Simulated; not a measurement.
## Sn₃Bi: single-point calculation

The run: single-point calculation of Sn₃Bi (Fm-3m, 4 atoms in the cell). Method and program: DFT, LDA, paw_fr, spin-orbit coupling.

The structure derives from a Materials Project entry.

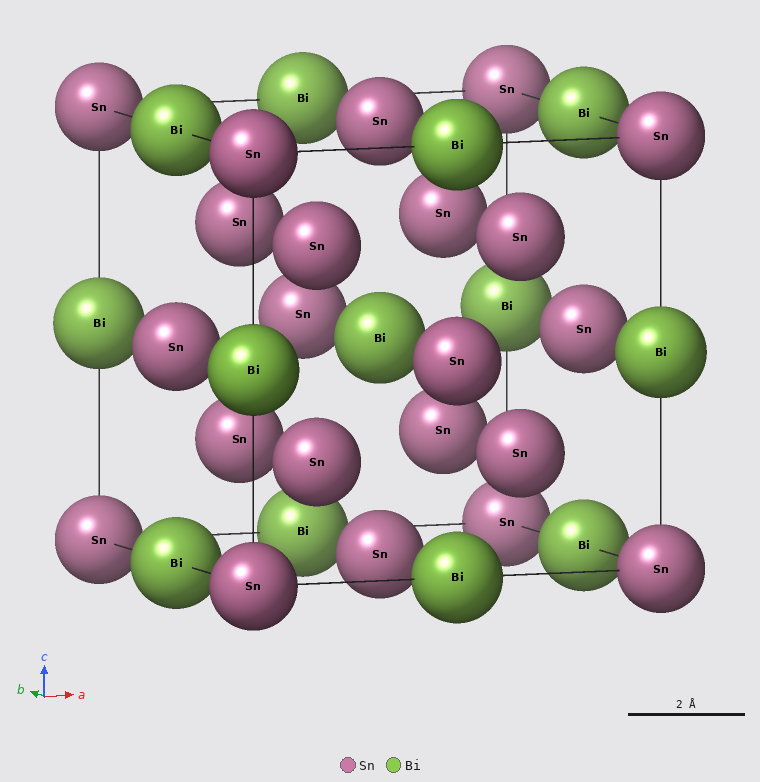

**Figure 1.** The structure as given in the input (spheres-only view of the cell 4 times as large as that of the calculation, set on its symmetry axes, seen slightly off an axis).

Results in brief:

```tsv
quantity	value
outcome	converged
space group (tolerance 0.01 Å)	Fm-3m (225)
electrons treated	57
free energy	−29770.2937 eV
Fermi energy	11.534 eV
gap on the k-point mesh	none (metallic)
net moment of the cell	0.00 μB
integrated absolute moment	0.00 μB
pressure	0.32 GPa
largest force (length of the vector)	under 0.001 eV/Å
hardware	1 thread of AMD EPYC (Zen 5), 64 GiB of memory available, shared host
wall time	16 s
peak memory	0.91 GiB
```

Remarks:

Settings chosen away from the usual ones: hamiltonian.pseudopotentials set to {"kind": "paw_fr"}; magnetization set to {"noncollinear": true, "spin_orbit": true}; scf.occupations.method set to fermi_dirac (from gaussian); scf.occupations.width set to 0.05 (from 0.1).

Input file:
```yaml
crystal:
  lattice:
    - [0.0, 3.7657746891, 3.7657746891]
    - [3.7657746891, 0.0, 3.7657746891]
    - [3.7657746891, 3.7657746891, 0.0]
  atoms:
    - { symbol: Sn, position: [0.0, 0.0, 0.0] }
    - { symbol: Sn, position: [0.25, 0.25, 0.25] }
    - { symbol: Sn, position: [0.75, 0.75, 0.75] }
    - { symbol: Bi, position: [0.5, 0.5, 0.5] }
basis:
  ecutwfc: 420
kpoints:
  mp_grid: { grid: [10, 10, 10] }
hamiltonian:
  xc: lda
  pseudopotentials: { kind: paw_fr }
scf:
  occupations: { method: fermi_dirac, width: 0.05 }
output:
  forces: true
  eigenvalues: true
  stress: true
magnetization:
  noncollinear: true
  spin_orbit: true
```

Command:
```bash
dft run input.yaml --threads 1 --pin off --max-ram 2560MiB --backend cpu --events-out ev --progress --plain --runs-dir out
```

Output:
```
Engine: dft, x86_64-unknown-linux-gnu
Pseudopotentials: kind: paw_fr
Pseudopotential: Sn, paw_fr, valence charge 14, recommended cutoff 420 eV (normal), Sn.paw#standard-fr
Pseudopotential: Bi, paw_fr, valence charge 15, recommended cutoff 420 eV (normal), Bi.paw#standard-fr
Functional definition: SPW92
  exchange = slater_x
  correlation = pw_c
non-collinear run that drives no moment, with spin-orbit: no starting moment large enough to seed its density (crystal.atoms[].spin), no starting occupations that ask for one, no magnetisation constraint and no magnetic field, so the semilocal B_xc is pinned to zero
Crystal: 4 atoms, lattice volume = 106.805 Å³
Basis set: ecut = 420 eV, 2085 PW (Γ)
Bands: 70, of which v1, the nominal top of the filled ones, is band 57 counted from 1 (56 counted from 0)
Symmetry: 48 space group operations + 48 with time reversal
Magnetic group: BNS 225.117 (UNI 1619), of the structure as read, at distance tolerance 4.7e-5 Å
k-points: 47 of 1000
Projection manifold: j_resolved (fully-relativistic pseudo-atomic orbitals)
Non-local potential: Sn, projectors of the file, l = 0: 2, l = 1: 4, l = 2: 4, l = 3: 4
Non-local potential: Bi, projectors of the file, l = 0: 2, l = 1: 4, l = 2: 4, l = 3: 4
PAW form: soft (Blöchl's): semilocal exchange-correlation on the pseudo side does not see the compensation charge
PAW frozen core: Sn, regenerated for the run's functional, and the local potential with it (the file was generated under x = pbe(κ = 0.804, μ = 0.2195149727645171), c = pbe(β = 0.06672455060314922))
PAW frozen core: Bi, regenerated for the run's functional, and the local potential with it (the file was generated under x = pbe(κ = 0.804, μ = 0.2195149727645171), c = pbe(β = 0.06672455060314922))
PAW one-centre angular grid: Sn, 590 points (default); XC on 64 Gauss nodes
PAW one-centre angular grid: Bi, 590 points (default); XC on 64 Gauss nodes
Initial density: superposition of atomic densities (chi_scale 0.1, normalization cell, long waves kept (reshape's long-wave potential 0.00 eV rms))
Initial wavefunctions: pseudopotential atomic-orbital guess
Functional: x = slater, c = lda
SCF iter   1: F=—  HF=-29770.358953 eV  |F-HF|=—  |Δ(HF+E_count)|=         —  Δρ=9.96e-3  dr2=1.51e-1  dr2_m=0.00e0 (ungated)  ethr=3.10e-3  |M|=0.00e0 ∫|m|=0.00e0 μB  |m|>n=0.0e0 m-floor=0.0e0 τ_xc=0.0e0  β_m=0.30  ⟨swp⟩=7.8  Hψ=8447  notcnv=0  defer=20
preconditioner: auto → Kerker (q_TF=auto, 2.457 Å⁻¹)  [metal: Δε(μ)=0.015 eV  Ē_g=19.142 eV  σ=0.050 eV  W_gap=0.08  n_scr=26 (ndim 8)  ℏωp=27.1 eV  f_vac=0.000  D(μ)=1.91/eV (n_scr^D=14)]
spin=Noncollinear: Kerker preconditioning applied to the charge; magnetization (m_x, m_y, m_z) channels mix plain (no charge-response kernel on spin).
SCF iter   2: F=—  HF=-29770.324967 eV  |F-HF|=—  |Δ(HF+E_count)|=   3.40e-2  Δρ=7.18e-3  dr2=8.29e-2  dr2_m=0.00e0 (ungated)  ethr=2.65e-4  |M|=0.00e0 ∫|m|=0.00e0 μB  |m|>n=0.0e0 m-floor=0.0e0 τ_xc=0.0e0  β_m=0.63  ⟨swp⟩=2.1  Hψ=2107  notcnv=0  defer=182
SCF iter   3: F=—  HF=-29770.294738 eV  |F-HF|=—  |Δ(HF+E_count)|=   3.02e-2  Δρ=1.56e-3  dr2=3.06e-3  dr2_m=0.00e0 (ungated)  ethr=1.45e-4  |M|=0.00e0 ∫|m|=0.00e0 μB  |m|>n=0.0e0 m-floor=0.0e0 τ_xc=0.0e0  β_m=0.81  ⟨swp⟩=2.3  Hψ=3127  notcnv=0  defer=182
SCF iter   4: F=—  HF=-29770.293748 eV  |F-HF|=—  |Δ(HF+E_count)|=   9.90e-4  Δρ=2.85e-4  dr2=9.87e-5  dr2_m=0.00e0 (ungated)  ethr=5.36e-6  |M|=0.00e0 ∫|m|=0.00e0 μB  |m|>n=0.0e0 m-floor=0.0e0 τ_xc=0.0e0  β_m=0.81  ⟨swp⟩=3.0  Hψ=2895  notcnv=0  defer=182
SCF iter   5: F=—  HF=-29770.293662 eV  |F-HF|=—  |Δ(HF+E_count)|=   8.61e-5  Δρ=6.57e-5  dr2=3.65e-6  dr2_m=0.00e0 (ungated)  ethr=1.73e-7  |M|=0.00e0 ∫|m|=0.00e0 μB  |m|>n=0.0e0 m-floor=0.0e0 τ_xc=0.0e0  β_m=0.85  ⟨swp⟩=2.0  Hψ=2825  notcnv=0  defer=182
SCF iter   6: F=—  HF=-29770.293662 eV  |F-HF|=—  |Δ(HF+E_count)|=   3.93e-7  Δρ=2.31e-5  dr2=5.50e-7  dr2_m=0.00e0 (ungated)  ethr=6.40e-9  |M|=0.00e0 ∫|m|=0.00e0 μB  |m|>n=0.0e0 m-floor=0.0e0 τ_xc=0.0e0  β_m=0.93  ⟨swp⟩=3.0  Hψ=2903  notcnv=0  defer=182
SCF iter   7: F=-29770.293662 eV  HF=-29770.293662 eV  |F-HF|=7.17e-9  |Δ(HF+E_count)|=   6.26e-9  Δρ=4.00e-6  dr2=1.67e-8  dr2_m=0.00e0 (ungated)  ethr=1.75e-10  |M|=0.00e0 ∫|m|=0.00e0 μB  |m|>n=0.0e0 m-floor=0.0e0 τ_xc=0.0e0  ⟨swp⟩=10.5  Hψ=8146  notcnv=0
SCF 1 converged in 7 iterations: F = -29770.293662 eV  dr2 = 1.67e-8
  greatest PAW one-centre occupation: 0.992 electrons in one spin orbital (limit 2), on the Sn atom at site 2 (counted from 0), in its partial waves of l = 2
SCF converged after 7 iterations
Magnetization: |M| = 0.0000 μB,  M = (+0.0000, +0.0000, +0.0000) μB
Absolute magnetization: 0.0000 μB (∫|m|)
  site 0: m = (+0.0000, +0.0000, +0.0000) μB, |m| = 0.0000 μB  (R = 1.35 Å)
  site 1: m = (+0.0000, +0.0000, +0.0000) μB, |m| = 0.0000 μB  (R = 1.35 Å)
  site 2: m = (+0.0000, +0.0000, +0.0000) μB, |m| = 0.0000 μB  (R = 1.35 Å)
  site 3: m = (+0.0000, +0.0000, +0.0000) μB, |m| = 0.0000 μB  (R = 1.35 Å)
Free energy (F): -29770.293662 eV
Harris-Foulkes:  -29770.293662 eV  (|F-HF|=7.17e-9)
Internal energy: -29770.277572 eV  (E = F + TS)
E sigma→0 (E₀):  -29770.285617 eV
Entropy (-TS):   -0.016090 eV (-4.022 meV/atom)
Fermi energy:    11.533592 eV
--- Per-component energies (eV) ---
  E_band       = -292.421734
  E_kinetic    = 869.957124
  E_local      = -3742.139969  (includes V_loc(G=0)·N_el)
  E_nonlocal   = 480.374472
  E_hartree    = 1945.674628
  E_xc         = -1292.164954
  E_vxc        = -444.866833  (∫ρ·V_xc dr)
  E_paw        = -22379.112210  (= ΣΔE_a)
  E_vpaw       = -1347.102238  (= ΣTr[D̂ρ^β])
  E_aug_tail   = -0.000445  (compensation charges beyond the density's cutoff)
  E_ewald      = -5654.187379
  E_core_change = 1.321161  (= ΣΔE_core)
  E_smearing   = -0.016090  (= −TS)
  E_closure    = -0.000000  (closes the sum)
  Σ components = -29770.293662   (vs F -29770.293662, Δ=0.00e0)
--- Forces (eV/Å), atoms counted from 1 ---
  atom   1  Sn     0.00000000    -0.00000000    -0.00000000
  atom   2  Sn     0.00000000     0.00000000     0.00000000
  atom   3  Sn     0.00000000    -0.00000000     0.00000000
  atom   4  Bi     0.00000000     0.00000000     0.00000000
  max |Σ_I F_I| component: 5.78e-19 eV/Å
--- Stress (GPa, compression-positive) ---
        0.322480      -0.000000       0.000000
        0.000000       0.322480      -0.000000
       -0.000000       0.000000       0.322480
  P = ⅓ Tr σ = 0.3225 GPa (3.225 kbar)
--- Band table (eV; the first three rows and the last of 47) ---
  k-point 0: bands = ["-12.6953", "-12.6953", "-12.6953", "-12.6953", "-10.4707", "-10.4707", "-10.4707", "-10.4707", "-10.4463", "-10.4463", "-10.4463", "-10.4463", "-10.3770", "-10.3770", "-10.3770", "-10.3770", "-9.7325", "-9.7325", "-9.6795", "-9.6795", "-9.6795", "-9.6795", "-9.4318", "-9.4318", "-9.4317", "-9.4317", "-9.4128", "-9.4128", "-9.4128", "-9.4128", "-9.3828", "-9.3828", "-9.3828", "-9.3828", "-9.3195", "-9.3195", "-9.3195", "-9.3195", "-9.2617", "-9.2617", "-0.9693", "-0.9693", "3.9611", "3.9611", "6.2094", "6.2094", "8.3291", "8.3291", "8.3605", "8.3605", "9.7369", "9.7369", "9.8463", "9.8463", "9.8463", "9.8463", "10.1409", "10.1409", "10.1409", "10.1409", "10.3033", "10.3033", "11.0267", "11.0267", "11.0267", "11.0267", "15.4569", "15.4569", "15.4569", "15.4569"]
  k-point 1: bands = ["-12.6952", "-12.6952", "-12.6952", "-12.6952", "-10.4701", "-10.4701", "-10.4688", "-10.4688", "-10.4484", "-10.4484", "-10.4472", "-10.4472", "-10.3767", "-10.3767", "-10.3762", "-10.3762", "-9.7299", "-9.7299", "-9.6817", "-9.6817", "-9.6801", "-9.6801", "-9.4312", "-9.4312", "-9.4304", "-9.4304", "-9.4129", "-9.4129", "-9.4121", "-9.4121", "-9.3849", "-9.3849", "-9.3839", "-9.3839", "-9.3177", "-9.3177", "-9.3171", "-9.3171", "-9.2657", "-9.2657", "-0.9000", "-0.9000", "3.8608", "3.8608", "6.0441", "6.0441", "7.9712", "7.9712", "8.2189", "8.2189", "9.1179", "9.1179", "9.4701", "9.4701", "10.0224", "10.0224", "10.5154", "10.5154", "10.6128", "10.6128", "10.9027", "10.9027", "11.1355", "11.1355", "11.5257", "11.5257", "15.7579", "15.7579", "15.7875", "15.7875"]
  k-point 2: bands = ["-12.6952", "-12.6952", "-12.6950", "-12.6950", "-10.4684", "-10.4684", "-10.4643", "-10.4643", "-10.4528", "-10.4528", "-10.4495", "-10.4495", "-10.3764", "-10.3764", "-10.3743", "-10.3743", "-9.7229", "-9.7229", "-9.6878", "-9.6878", "-9.6816", "-9.6816", "-9.4304", "-9.4304", "-9.4266", "-9.4266", "-9.4124", "-9.4124", "-9.4100", "-9.4100", "-9.3896", "-9.3896", "-9.3865", "-9.3865", "-9.3138", "-9.3138", "-9.3112", "-9.3112", "-9.2760", "-9.2760", "-0.6977", "-0.6977", "3.5531", "3.5531", "5.5894", "5.5894", "7.3110", "7.3110", "8.1441", "8.1441", "9.0108", "9.0108", "9.1346", "9.1346", "9.8214", "9.8214", "10.3654", "10.3654", "11.1405", "11.1405", "11.5299", "11.5299", "12.3755", "12.3755", "13.0316", "13.0316", "16.3465", "16.3465", "16.6152", "16.6152"]
  k-point 46: bands = ["-12.6948", "-12.6948", "-12.6946", "-12.6946", "-10.4693", "-10.4693", "-10.4608", "-10.4608", "-10.4527", "-10.4527", "-10.4500", "-10.4500", "-10.3753", "-10.3753", "-10.3742", "-10.3742", "-9.7010", "-9.7010", "-9.7000", "-9.7000", "-9.6938", "-9.6938", "-9.4309", "-9.4309", "-9.4219", "-9.4219", "-9.4110", "-9.4110", "-9.4048", "-9.4048", "-9.3951", "-9.3951", "-9.3827", "-9.3827", "-9.3166", "-9.3166", "-9.2986", "-9.2986", "-9.2927", "-9.2927", "0.5360", "0.5360", "3.2751", "3.2751", "3.6844", "3.6844", "3.8252", "3.8252", "8.2034", "8.2034", "8.6504", "8.6504", "9.7196", "9.7196", "10.2280", "10.2280", "13.2654", "13.2654", "14.1630", "14.1630", "14.2160", "14.2160", "14.5205", "14.5205", "15.2849", "15.2849", "15.5483", "15.5483", "15.8871", "15.8871"]
```

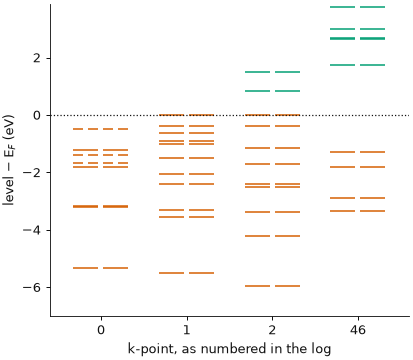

**Figure 2.** Kohn–Sham levels near the Fermi level (dotted) at the few k-points that the log prints; levels within 0.02 eV of each other stand side by side. The system is metallic on the full mesh.
